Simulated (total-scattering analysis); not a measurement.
# Glassy 85GeO₂–15Al₂O₃ (mol %): partial g(r) and coordination numbers

600 atoms of glassy 85GeO₂–15Al₂O₃ (mol %) at 300 K were simulated by classical molecular dynamics, Morse and Coulomb pair potential with partial charges (Pedone, Malavasi, Menziani, Cormack and Segre, J. Phys. Chem. B 110, 11780 (2006)). The density is 3.68 g/cm³. All curves are averages over 8.0 ps. How it was made: 600 atoms placed at random at 3.45 g/cm³, melted at 4000 K for 8 ps, cooled at 150 K/ps. So fast a quench leaves no time for crystals.

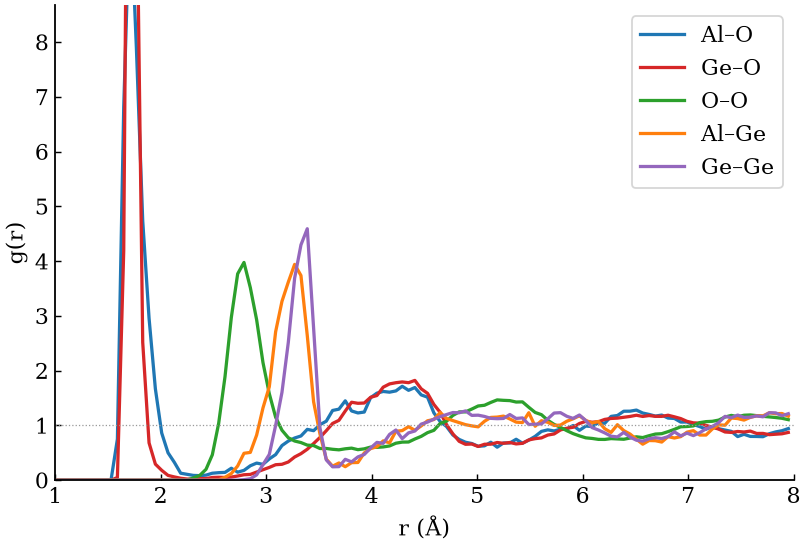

The first peaks of Al–O and Ge–O run out of the frame, up to g = 11 and 20. Al–Al is left out.

## Read from the plot

1. How far apart are the nearest Al–O neighbours?
2. Up to what distance does the first shell of O around Al reach?
3. Each Al has 4.05 O neighbours in that shell. The sample holds 9.0 % Al and 65.2 % O atoms. How many Al surround each O?

## Answers

1. 1.71 Å, where the Al–O curve has its first maximum (its top lies above the frame).
2. To the first minimum, 2.36 Å.
3. 4.05 × 9.0/65.2 = 0.56, since both counts are of the same pairs.

The run (LAMMPS, dynamics of 23939 steps in all, Al54Ge155O391, 600 atoms) took 86 s on 1 thread of Arm Neoverse V1, shared host.
